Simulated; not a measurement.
Input of the run:

```
crystal:
  lattice:
    - [4.7136048858, 0.0, 0.0]
    - [-2.3568024429, 5.4205934831, 0.0]
    - [0.0, 0.0, 23.6752785374]
  atoms:
    - { symbol: Eu, position: [0.0945378264, 0.191219189, 0.3150190462], spin: 7.7 }
    - { symbol: Zn, position: [0.7934663103, 0.5895207106, 0.3344404819] }
    - { symbol: Zn, position: [0.3850402407, 0.7737083202, 0.3589676165] }
    - { symbol: Zn, position: [0.6087409256, 0.2196185374, 0.4069299267] }
    - { symbol: Zn, position: [0.2004482479, 0.4030687227, 0.4465848621] }
    - { symbol: Eu, position: [0.9035068663, 0.8094525295, 0.4567060596], spin: 7.65 }
    - { symbol: Eu, position: [0.6088661187, 0.2152936274, 0.5432897645], spin: 7.65 }
    - { symbol: Zn, position: [0.3119267739, 0.6216808014, 0.5534125348] }
    - { symbol: Zn, position: [0.9036305327, 0.8051245665, 0.5930701302] }
    - { symbol: Zn, position: [0.1273316695, 0.2510351234, 0.6410326778] }
    - { symbol: Zn, position: [0.7189045203, 0.4352214239, 0.66555986] }
    - { symbol: Eu, position: [0.4178318678, 0.8335202482, 0.6849870398], spin: 7.7 }
basis:
  ecutwfc: 420
kpoints:
  mp_grid: { grid: [6, 5, 1] }
  band_path:
    path: [[0.5, 0, 0], [0, 0, 0], [0, 0.5, 0], [0.5, 0.5, 0], [0, 0, 0]]
    npoints: 12
hamiltonian:
  xc: pbe
  hubbard: { sites: [{ species: Eu, l: f, u_eff: 6.0 }] }
scf:
  occupations: { method: gaussian, width: 0.1 }
  lower_state_search: "off"
  n_extra_bands: 50
output:
  forces: true
  eigenvalues: true
  hubbard: { sites: [{ species: Eu, l: f }] }
  populations: true
  fatbands: true
  write_density: true
  write_potential: true
  elf: true
  volumetric_format: npy
magnetization:
  spin_polarized: true
efield:
  axis: 3
  dipole_correction: true
  ramp_width: 0.04
checkpoint:
  read: start.run
  write: ck
  compress: false
  write_wavefunctions: false
  write_every: 100000
```

Launched with:
```bash
dft run input.yaml --threads 8 --pin off --max-ram 14336MiB --backend cpu --events-out ev --progress --plain --runs-dir out
```

What will the band structure look like? The path is X–Γ–Y–S–Γ.

A metal: bands cross the Fermi level along this path. Bands cross the Fermi level on every line of the path. At X the nearest levels lie 0.08 eV below and 0.19 eV above the Fermi level.

The run may have settled in a state above the lowest, so this need not be the ground state. Spin-orbit coupling is left out, which matters for Eu.

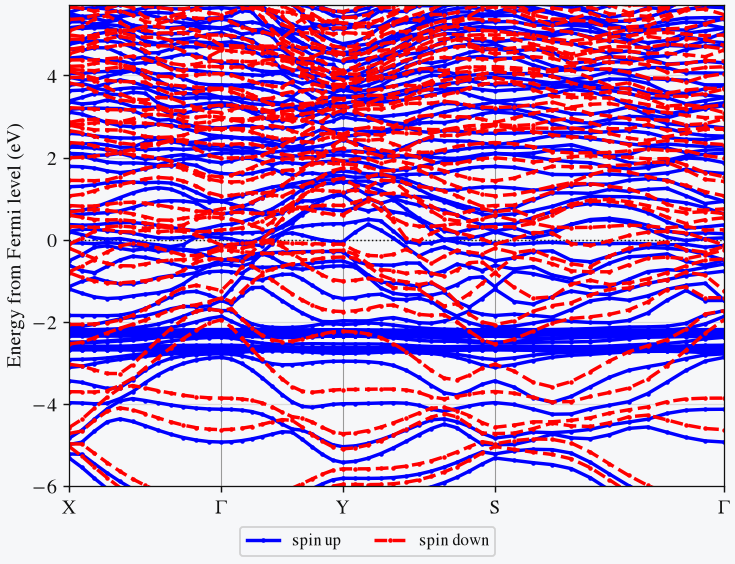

Band structure. Energies are counted from the Fermi level.

Timing: the calculation behind this (12 atoms in its input, 3 SCF iterations) needed 8.8 min of wall time on 8 threads of Arm Neoverse N1, with a peak memory of 8.1 GiB. The host was shared, and the program was a development build.
